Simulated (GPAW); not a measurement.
BaTiO3 (Barioperovskite, Amm2), O K edge of atom 3, with 1 Ti at 1.93 Å and 1 Ti at 2.09 Å (linear, site symmetry m). Method: GPAW, LDA + U (Ti 4 eV), full core hole (charged cell), 10-atom cell with 5.7 Å between holes, 6×6×6 k points, dipole transitions, Gaussian full width 0.9 eV up to 4 eV, rising linearly to 3.5 eV at 25 eV.

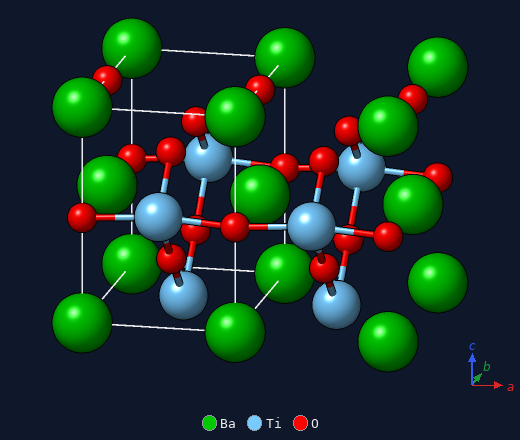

The structure (barium green, titanium blue, oxygen red). 2×1×1 conventional cells are drawn. Some periodic images of atoms are drawn too.

```xyz
5
Lattice="3.9855 0.0000 0.0000 0.0000 2.8369 2.8451 0.0000 -2.8369 2.8451" Properties=species:S:1:pos:R:3 pbc="T T T"
Ba    0.0000    0.0000    0.0000
Ti    1.9928    0.0000    2.9157
O     1.9928    1.3804    4.2594
O     1.9928   -1.3804    4.2594
O     0.0000    0.0000    2.7735
```

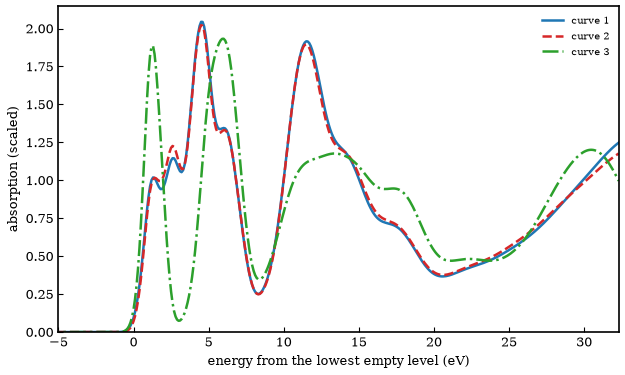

Energy from the lowest empty level; a common scale on which the isotropic spectrum has a mean of 1 over the first 20 eV.

Q: The curves are for the electric vector along different Cartesian axes of the cell as given, averaged over the symmetry-equivalent atoms. Which is which?

Curve 1: along z, main maxima 1.3 eV (1.02), 2.6 eV (1.15), 4.5 eV (2.04) and 11.5 eV (1.92). Curve 2: along y, main maxima 2.6 eV (1.23), 4.5 eV (2.02) and 11.5 eV (1.90). Curve 3: along x, main maxima 1.3 eV (1.89), 6.0 eV (1.93) and 13.4 eV (1.18). A K edge sees empty p states; the first features are O p mixed into the empty d states of the Ti neighbours, and the broad ones above probably into the cations' higher empty bands. Each direction probes the empty orbitals that point along it. The crystal has 2 inequivalent O sites and not all are shown here, while a measurement adds them all. The holes are only 5.7 Å apart, so the shape is probably not converged with cell size; no larger cell was run here.

Wall times of the underlying runs (GPAW, LDA+U, BaTiO3, cutoff 500 eV), all on 4 MPI ranks of Arm Neoverse V1, shared host:

| run | atoms | k-mesh | spectrum's k-mesh | empty bands | core hole | wall time |
| --- | --- | --- | --- | --- | --- | --- |
| SCF | 5 | 6×6×6 | – | – | – | 24 s |
| core-level spectrum | 10 | 5×5×5 | 6×6×6 | 90 | FCH | 5.3 min |

[Banner, clock and machine lines of the logs are left out without a mark of their own.]

[Logs are printed without paths, hosts, clocks, repeated set-up lines and the standing remarks that a program may print on its own settings, such as how far it seeks lower states.]

[Hosts, paths, dates, database ids (printed as entryN), source tags and the programs' standing remarks are cut or masked in the printed files.]

[Lists of maxima count a maximum above −3 eV only where it reaches 4 % of the highest in the window and stands out from its surroundings by 2 % of it (1.5 % where it reaches 55 %); shoulders and weaker maxima are passed over, and of the rest the first, up to two pre-edge ones and the few strongest are named.]

[This study's Quantum ESPRESSO runs used version 7.5.]
